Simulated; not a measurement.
Run report: Si$_{2}$PH$_{6}$F, molecular dynamics (part 1 of 2)

The run: molecular dynamics of Si$_{2}$PH$_{6}$F, SMILES F[SiH]([SiH3])P. Method and program: RKS BLYP-d3bj/def2-SVP.

The geometry comes from this level: PBE0-D4/def2-TZVP. Figures and captions count atoms from 1; the log counts them from 0 in places.

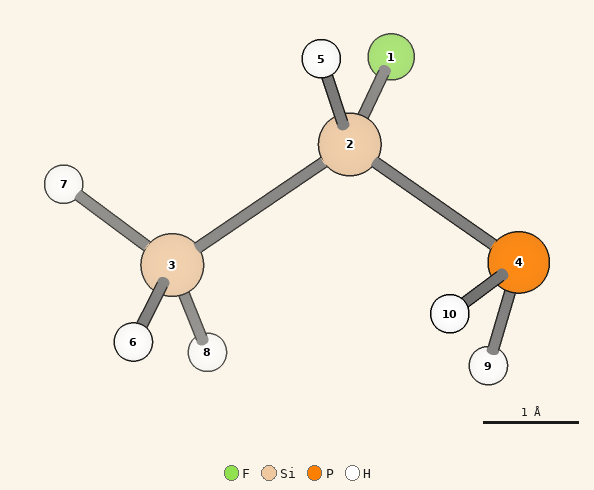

The starting structure (ball-and-stick view, seen at a tilt; atoms are numbered from 1 in the order of the input). Bond lengths as drawn: F–Si 1.61 Å, H–P 1.42 Å, H–Si 1.49 Å, P–Si 2.25 Å and Si–Si 2.34 Å.

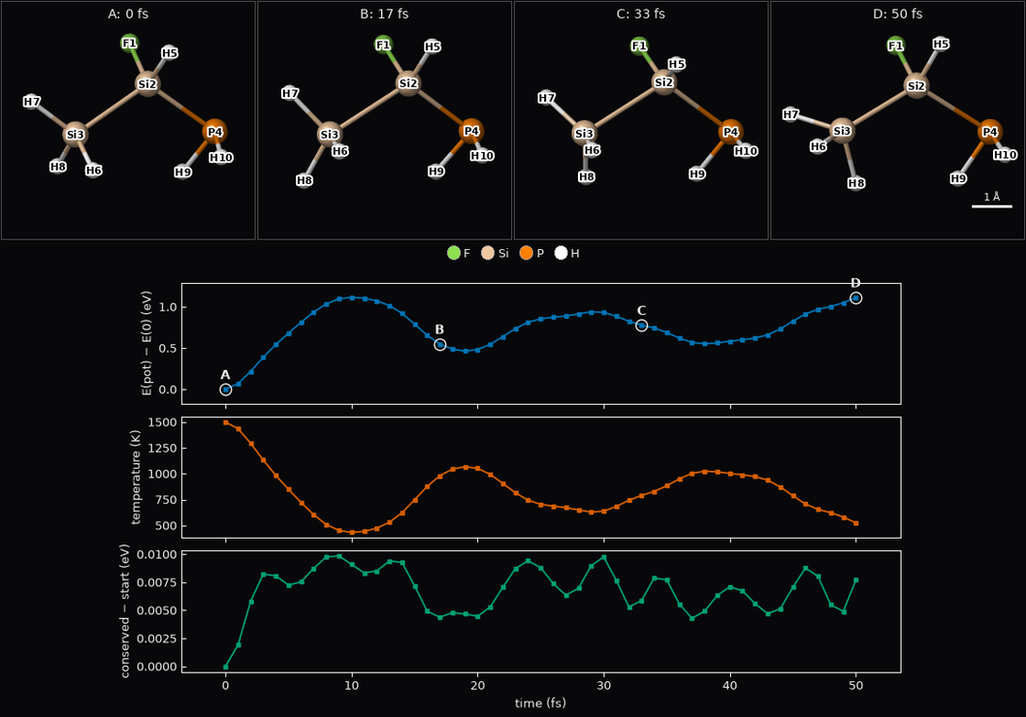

Frames of the molecular dynamics (ball-and-stick, seen at a tilt) above the curves, on which the letters mark them. The trajectory kept here has 51 frames over 50 fs. The temperature starts at 1500 K, ranges from 432 to 1500 K and averages 791 K over the second half. The potential energy ends 1.113 eV above its first value. The conserved quantity stays within 0.0099 eV. After an unweighted best fit of the last frame on the first, the root-mean-square displacement is 0.56 Å, and H6 has moved furthest (1.10 Å).

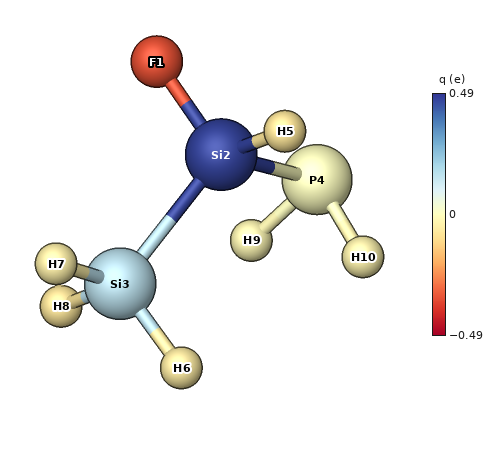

Mulliken charges, as the colour of each atom (ball-and-stick view, seen at a tilt; atoms are numbered from 1 in the order of the input). By element: F −0.33, Si +0.16 to +0.47, P 0.00 and H −0.07 to −0.02 e.

These pictures come from the run below.

## Input file
```yaml
crystal:
  periodic: [false, false, false]
  atoms:
    - {symbol: F, position_ang: [-1.925794, 1.329142, -0.235081]}
    - {symbol: Si, position_ang: [-0.364936, 0.937653, -0.238771]}
    - {symbol: Si, position_ang: [0.020369, -0.657064, 1.430497]}
    - {symbol: P, position_ang: [0.169656, 0.229397, -2.307809]}
    - {symbol: H, position_ang: [0.411948, 2.184403, 0.001232]}
    - {symbol: H, position_ang: [1.475419, -0.969868, 1.435879]}
    - {symbol: H, position_ang: [-0.377412, -0.169591, 2.778183]}
    - {symbol: H, position_ang: [-0.736742, -1.897370, 1.113384]}
    - {symbol: H, position_ang: [-0.124589, -1.135539, -2.044171]}
    - {symbol: H, position_ang: [1.535282, 0.097736, -1.930343]}
basis:
  gaussian: {orbitals: def2-SVP}
hamiltonian: {xc: {name: BLYP}, dispersion: d3bj}
md: {timestep: 1 fs, n_steps: 50, ensemble: nvt_nose_hoover, temperature: 1500, initial_velocities: maxwell_boltzmann, seed: 67}
```

Launched with:
```bash
dft run in.yaml --threads 2 --pin off --events-out ev --progress --plain --max-ram 4352MiB
```

## The program's output
```
Functional definition: BLYP
  name "BLYP"
  cite "Becke, Phys. Rev. A 38, 3098 (1988) doi:10.1103/PhysRevA.38.3098"
  cite "Lee, Yang & Parr, Phys. Rev. B 37, 785 (1988) doi:10.1103/PhysRevB.37.785"
  parameter beta = 0.0042
  parameter a = 0.04918
  parameter b = 0.132
  parameter c = 0.2533
  parameter d = 0.349
  exchange = b88_x(beta = beta)
  correlation = lyp_c(a = a, b = b, c = c, d = d)
1095 factors; their error is unknown
mean field evaluation 1: about -27846.2622 eV, gradient 3.5e1 eV
mean field evaluation 2: about -27841.7927 eV, gradient 6.8e1 eV
mean field evaluation 4: about -27848.8727 eV, gradient 2.0e0 eV
mean field evaluation 8: about -27848.8863 eV, gradient 4.4e-2 eV
mean field evaluation 16: about -27848.8091 eV, gradient 3.2e-5 eV
mean field -27848.80914227 eV, -1023.4248593776 hartree, gradient 3.2e-5 eV, S^2 0.000000; 0 other end points of the search recorded, 0 dependent functions left out
the calculation of the forces begins
reference -27848.80949838 eV, -1023.4248724643 hartree; 29, 29 occupied and 69, 69 virtual orbitals, 1095 factors
md step     0: t =     0.00 fs  T =  1500.0 K  F+E_penalty+E_count = -27849.36169103 eV  E_kin = 1.551120 eV  conserved = -27847.81057105 eV  (26 SCF iters)
these checks for a lower state are left out or cut short: starts, cluster_reference, orbital_swaps, neighbouring_geometries, increment
1095 factors; their error is unknown
mean field -27848.74178161 eV, -1023.4223839188 hartree, gradient 7.6e-6 eV, S^2 0.000000; 0 other end points of the search recorded, 0 dependent functions left out
the calculation of the forces begins
reference -27848.74213805 eV, -1023.4223970180 hartree; 29, 29 occupied and 69, 69 virtual orbitals, 1095 factors
md step     1: t =     1.00 fs  T =  1435.0 K  F+E_penalty+E_count = -27849.29260781 eV  E_kin = 1.483947 eV  conserved = -27847.80866217 eV  (27 SCF iters, 3 dispersion substeps)
[... from here on the SCF iterations and repeated set-up lines of each step are left out, up to the last step ...]
md step     2: t =     2.00 fs  T =  1294.8 K  F+E_penalty+E_count = -27849.14371190 eV  E_kin = 1.338965 eV  conserved = -27847.80476334 eV  (28 SCF iters, 3 dispersion substeps)
md step     3: t =     3.00 fs  T =  1132.3 K  F+E_penalty+E_count = -27848.97311714 eV  E_kin = 1.170849 eV  conserved = -27847.80233282 eV  (28 SCF iters, 3 dispersion substeps)
md step     4: t =     4.00 fs  T =   982.9 K  F+E_penalty+E_count = -27848.81870035 eV  E_kin = 1.016357 eV  conserved = -27847.80250209 eV  (29 SCF iters, 3 dispersion substeps)
md step     5: t =     5.00 fs  T =   849.0 K  F+E_penalty+E_count = -27848.68098996 eV  E_kin = 0.877979 eV  conserved = -27847.80331698 eV  (30 SCF iters, 3 dispersion substeps)
md step     6: t =     6.00 fs  T =   721.7 K  F+E_penalty+E_count = -27848.54878555 eV  E_kin = 0.746255 eV  conserved = -27847.80303206 eV  (29 SCF iters, 3 dispersion substeps)
md step     7: t =     7.00 fs  T =   603.3 K  F+E_penalty+E_count = -27848.42491481 eV  E_kin = 0.623823 eV  conserved = -27847.80182983 eV  (29 SCF iters, 3 dispersion substeps)
md step     8: t =     8.00 fs  T =   508.6 K  F+E_penalty+E_count = -27848.32576130 eV  E_kin = 0.525957 eV  conserved = -27847.80080856 eV  (30 SCF iters, 3 dispersion substeps)
md step     9: t =     9.00 fs  T =   451.1 K  F+E_penalty+E_count = -27848.26590385 eV  E_kin = 0.466485 eV  conserved = -27847.80071921 eV  (29 SCF iters, 3 dispersion substeps)
md step    10: t =    10.00 fs  T =   432.2 K  F+E_penalty+E_count = -27848.24672836 eV  E_kin = 0.446888 eV  conserved = -27847.80147678 eV  (30 SCF iters, 3 dispersion substeps)
md step    11: t =    11.00 fs  T =   442.5 K  F+E_penalty+E_count = -27848.25778715 eV  E_kin = 0.457587 eV  conserved = -27847.80223602 eV  (30 SCF iters, 3 dispersion substeps)
md step    12: t =    12.00 fs  T =   473.9 K  F+E_penalty+E_count = -27848.28953910 eV  E_kin = 0.490000 eV  conserved = -27847.80205973 eV  (30 SCF iters, 3 dispersion substeps)
md step    13: t =    13.00 fs  T =   530.1 K  F+E_penalty+E_count = -27848.34621605 eV  E_kin = 0.548169 eV  conserved = -27847.80117028 eV  (29 SCF iters, 3 dispersion substeps)
md step    14: t =    14.00 fs  T =   622.4 K  F+E_penalty+E_count = -27848.44100780 eV  E_kin = 0.643605 eV  conserved = -27847.80129659 eV  (29 SCF iters, 3 dispersion substeps)
md step    15: t =    15.00 fs  T =   747.4 K  F+E_penalty+E_count = -27848.57136182 eV  E_kin = 0.772877 eV  conserved = -27847.80337888 eV  (30 SCF iters, 3 dispersion substeps)
md step    16: t =    16.00 fs  T =   877.3 K  F+E_penalty+E_count = -27848.70666393 eV  E_kin = 0.907182 eV  conserved = -27847.80564623 eV  (29 SCF iters, 3 dispersion substeps)
md step    17: t =    17.00 fs  T =   980.3 K  F+E_penalty+E_count = -27848.81224166 eV  E_kin = 1.013755 eV  conserved = -27847.80618603 eV  (27 SCF iters, 3 dispersion substeps)
md step    18: t =    18.00 fs  T =  1043.8 K  F+E_penalty+E_count = -27848.87575114 eV  E_kin = 1.079422 eV  conserved = -27847.80577729 eV  (29 SCF iters, 3 dispersion substeps)
md step    19: t =    19.00 fs  T =  1068.2 K  F+E_penalty+E_count = -27848.89910922 eV  E_kin = 1.104554 eV  conserved = -27847.80589720 eV  (29 SCF iters, 3 dispersion substeps)
md step    20: t =    20.00 fs  T =  1051.5 K  F+E_penalty+E_count = -27848.88008882 eV  E_kin = 1.087299 eV  conserved = -27847.80609894 eV  (29 SCF iters, 3 dispersion substeps)
md step    21: t =    21.00 fs  T =   993.3 K  F+E_penalty+E_count = -27848.81714521 eV  E_kin = 1.027148 eV  conserved = -27847.80527237 eV  (29 SCF iters, 3 dispersion substeps)
md step    22: t =    22.00 fs  T =   906.2 K  F+E_penalty+E_count = -27848.72346258 eV  E_kin = 0.937118 eV  conserved = -27847.80351529 eV  (29 SCF iters, 3 dispersion substeps)
md step    23: t =    23.00 fs  T =   815.2 K  F+E_penalty+E_count = -27848.62581959 eV  E_kin = 0.842943 eV  conserved = -27847.80184006 eV  (29 SCF iters, 3 dispersion substeps)
md step    24: t =    24.00 fs  T =   744.3 K  F+E_penalty+E_count = -27848.55014695 eV  E_kin = 0.769653 eV  conserved = -27847.80115739 eV  (29 SCF iters, 3 dispersion substeps)
md step    25: t =    25.00 fs  T =   704.0 K  F+E_penalty+E_count = -27848.50741296 eV  E_kin = 0.727972 eV  conserved = -27847.80176278 eV  (28 SCF iters, 3 dispersion substeps)
md step    26: t =    26.00 fs  T =   686.2 K  F+E_penalty+E_count = -27848.48877870 eV  E_kin = 0.709583 eV  conserved = -27847.80318914 eV  (30 SCF iters, 3 dispersion substeps)
md step    27: t =    27.00 fs  T =   672.0 K  F+E_penalty+E_count = -27848.47347219 eV  E_kin = 0.694950 eV  conserved = -27847.80422913 eV  (30 SCF iters, 3 dispersion substeps)
md step    28: t =    28.00 fs  T =   649.5 K  F+E_penalty+E_count = -27848.44778173 eV  E_kin = 0.671636 eV  conserved = -27847.80359980 eV  (29 SCF iters, 3 dispersion substeps)
md step    29: t =    29.00 fs  T =   629.2 K  F+E_penalty+E_count = -27848.42300319 eV  E_kin = 0.650635 eV  conserved = -27847.80159167 eV  (29 SCF iters, 3 dispersion substeps)
md step    30: t =    30.00 fs  T =   637.4 K  F+E_penalty+E_count = -27848.42889153 eV  E_kin = 0.659138 eV  conserved = -27847.80080942 eV  (29 SCF iters, 3 dispersion substeps)
md step    31: t =    31.00 fs  T =   683.6 K  F+E_penalty+E_count = -27848.47680377 eV  E_kin = 0.706946 eV  conserved = -27847.80291029 eV  (29 SCF iters, 3 dispersion substeps)
md step    32: t =    32.00 fs  T =   743.5 K  F+E_penalty+E_count = -27848.53884309 eV  E_kin = 0.768863 eV  conserved = -27847.80527480 eV  (29 SCF iters, 3 dispersion substeps)
md step    33: t =    33.00 fs  T =   790.0 K  F+E_penalty+E_count = -27848.58385768 eV  E_kin = 0.816945 eV  conserved = -27847.80470394 eV  (30 SCF iters, 3 dispersion substeps)
md step    34: t =    34.00 fs  T =   829.2 K  F+E_penalty+E_count = -27848.61967638 eV  E_kin = 0.857499 eV  conserved = -27847.80269100 eV  (30 SCF iters, 3 dispersion substeps)
md step    35: t =    35.00 fs  T =   883.5 K  F+E_penalty+E_count = -27848.67300513 eV  E_kin = 0.913631 eV  conserved = -27847.80285441 eV  (30 SCF iters, 3 dispersion substeps)
md step    36: t =    36.00 fs  T =   950.6 K  F+E_penalty+E_count = -27848.74127176 eV  E_kin = 0.983003 eV  conserved = -27847.80501312 eV  (28 SCF iters, 3 dispersion substeps)
md step    37: t =    37.00 fs  T =  1003.6 K  F+E_penalty+E_count = -27848.79379353 eV  E_kin = 1.037816 eV  conserved = -27847.80628443 eV  (30 SCF iters, 3 dispersion substeps)
md step    38: t =    38.00 fs  T =  1024.2 K  F+E_penalty+E_count = -27848.81061883 eV  E_kin = 1.059058 eV  conserved = -27847.80564415 eV  (29 SCF iters, 3 dispersion substeps)
md step    39: t =    39.00 fs  T =  1018.0 K  F+E_penalty+E_count = -27848.79902099 eV  E_kin = 1.052735 eV  conserved = -27847.80425272 eV  (29 SCF iters, 3 dispersion substeps)
md step    40: t =    40.00 fs  T =  1002.8 K  F+E_penalty+E_count = -27848.77860488 eV  E_kin = 1.037024 eV  conserved = -27847.80346841 eV  (29 SCF iters, 3 dispersion substeps)
md step    41: t =    41.00 fs  T =   989.3 K  F+E_penalty+E_count = -27848.76102147 eV  E_kin = 1.023029 eV  conserved = -27847.80382482 eV  (30 SCF iters, 3 dispersion substeps)
md step    42: t =    42.00 fs  T =   972.7 K  F+E_penalty+E_count = -27848.74097940 eV  E_kin = 1.005814 eV  conserved = -27847.80496435 eV  (29 SCF iters, 3 dispersion substeps)
md step    43: t =    43.00 fs  T =   937.5 K  F+E_penalty+E_count = -27848.70159480 eV  E_kin = 0.969465 eV  conserved = -27847.80587288 eV  (29 SCF iters, 3 dispersion substeps)
md step    44: t =    44.00 fs  T =   872.8 K  F+E_penalty+E_count = -27848.63042727 eV  E_kin = 0.902549 eV  conserved = -27847.80544112 eV  (29 SCF iters, 3 dispersion substeps)
md step    45: t =    45.00 fs  T =   786.8 K  F+E_penalty+E_count = -27848.53593735 eV  E_kin = 0.813566 eV  conserved = -27847.80351793 eV  (30 SCF iters, 3 dispersion substeps)
md step    46: t =    46.00 fs  T =   706.6 K  F+E_penalty+E_count = -27848.44804554 eV  E_kin = 0.730699 eV  conserved = -27847.80180140 eV  (30 SCF iters, 3 dispersion substeps)
md step    47: t =    47.00 fs  T =   655.0 K  F+E_penalty+E_count = -27848.39230723 eV  E_kin = 0.677315 eV  conserved = -27847.80254844 eV  (29 SCF iters, 3 dispersion substeps)
md step    48: t =    48.00 fs  T =   623.2 K  F+E_penalty+E_count = -27848.35896993 eV  E_kin = 0.644447 eV  conserved = -27847.80507302 eV  (30 SCF iters, 3 dispersion substeps)
md step    49: t =    49.00 fs  T =   581.7 K  F+E_penalty+E_count = -27848.31375403 eV  E_kin = 0.601545 eV  conserved = -27847.80566330 eV  (30 SCF iters, 3 dispersion substeps)
these checks for a lower state are left out or cut short: starts, cluster_reference, orbital_swaps, neighbouring_geometries, increment
1095 factors; their error is unknown
mean field -27847.71782289 eV, -1023.3847541299 hartree, gradient 8.5e-6 eV, S^2 0.000000; 0 other end points of the search recorded, 0 dependent functions left out
the calculation of the forces begins
reference -27847.71817914 eV, -1023.3847672220 hartree; 29, 29 occupied and 69, 69 virtual orbitals, 1095 factors
1095 factors; their error is unknown
mean field evaluation 416: about -27847.7178 eV, gradient 1.0e-1 eV
mean field -27847.71782289 eV, -1023.3847541299 hartree, gradient 8.4e-6 eV, S^2 0.000000; 1 other end points of the search recorded, 0 dependent functions left out
the calculation of the forces begins
reference -27847.71817914 eV, -1023.3847672220 hartree; 29, 29 occupied and 69, 69 virtual orbitals, 1095 factors
md step    50: t =    50.00 fs  T =   524.1 K  F+E_penalty+E_count = -27848.24867904 eV  E_kin = 0.542010 eV  conserved = -27847.80286729 eV  (28 SCF iters, 3 dispersion substeps)
Total energy: -27848.24903529 eV, -1023.4042758257 hartree
Atom 0 at    -1.884381     1.291360    -0.135413 Å, force    -0.004441    -0.735183     0.050399 eV/Å
Atom 1 at    -0.248801     0.923546    -0.174014 Å, force    -1.843696     0.098550    -1.971535 eV/Å
Atom 2 at    -0.058352    -0.604109     1.497918 Å, force     1.280372    -1.861510     0.269719 eV/Å
Atom 3 at     0.121334     0.225943    -2.485376 Å, force     0.597826    -0.557744     1.623552 eV/Å
Atom 4 at     0.112171     2.285966    -0.174826 Å, force     1.514550     1.620637     0.346064 eV/Å
Atom 5 at     0.937701    -0.802327     2.596989 Å, force     1.053597     0.539884    -0.397082 eV/Å
Atom 6 at    -1.042687    -0.807216     2.523677 Å, force    -1.805236     0.159079     0.229763 eV/Å
Atom 7 at     0.095758    -1.870645     0.652671 Å, force    -0.220965     0.203734     0.270971 eV/Å
Atom 8 at     0.172106    -1.175212    -2.067709 Å, force    -0.322063     0.224994    -0.281721 eV/Å
Atom 9 at     1.570749     0.215068    -2.281640 Å, force    -0.249943     0.307559    -0.140131 eV/Å
Dipole moment:     0.382592    -0.074104     0.064916 e Å
```

## Trajectory as extended XYZ (Å, eV, eV/Å), 20 of the 51 frames kept, from step=0 to step=50
```
10
Properties=species:S:1:pos:R:3:forces:R:3 step=0 time_fs=0.0 energy=-27849.36169 temperature=1500.0
F    -1.9258    1.3291   -0.2351   -1.4285   0.3285   0.0244
Si   -0.3649    0.9377   -0.2388    1.0561  -0.2145   0.2175
Si    0.0204   -0.6571    1.4305   -0.0106   0.0659  -0.0420
P     0.1697    0.2294   -2.3078   -0.1459   0.2595  -0.5935
H     0.4119    2.1844    0.0012    0.1730   0.1975   0.0463
H     1.4754   -0.9699    1.4359    0.2460  -0.0667   0.0095
H    -0.3774   -0.1696    2.7782   -0.0646   0.0678   0.2367
H    -0.7367   -1.8974    1.1134   -0.1238  -0.2072  -0.0500
H    -0.1246   -1.1355   -2.0442   -0.0779  -0.3831   0.0666
H     1.5353    0.0977   -1.9303    0.3762  -0.0478   0.0845
10
Properties=species:S:1:pos:R:3:forces:R:3 step=3 time_fs=3.0 energy=-27848.97312 temperature=1132.3
F    -1.9211    1.3261   -0.2256   -1.1842  -0.1196   0.0344
Si   -0.3421    0.9430   -0.2500   -0.4584  -0.7500  -0.0692
Si   -0.0003   -0.6642    1.4237    1.6196  -1.2040   0.1859
P     0.1652    0.2312   -2.3058   -0.7718   0.4152  -0.8508
H     0.2122    2.2522   -0.1213    1.1626   1.0893   0.4361
H     1.5571   -0.8980    1.6675   -1.0074   0.0637  -0.6103
H    -0.2860   -0.1833    2.7622   -0.6467   0.4372   0.8197
H    -0.6557   -2.0693    1.2642    0.2582   0.8757  -0.1888
H    -0.1738   -1.1092   -1.9945    0.1505  -0.5154   0.0308
H     1.5194    0.1692   -1.9606    0.8776  -0.2921   0.2122
```

The run behind this (10 atoms in its input) took 74 s of wall time on 2 threads of Arm Neoverse V2. The host was shared, so the time is rough. The program was a development build.
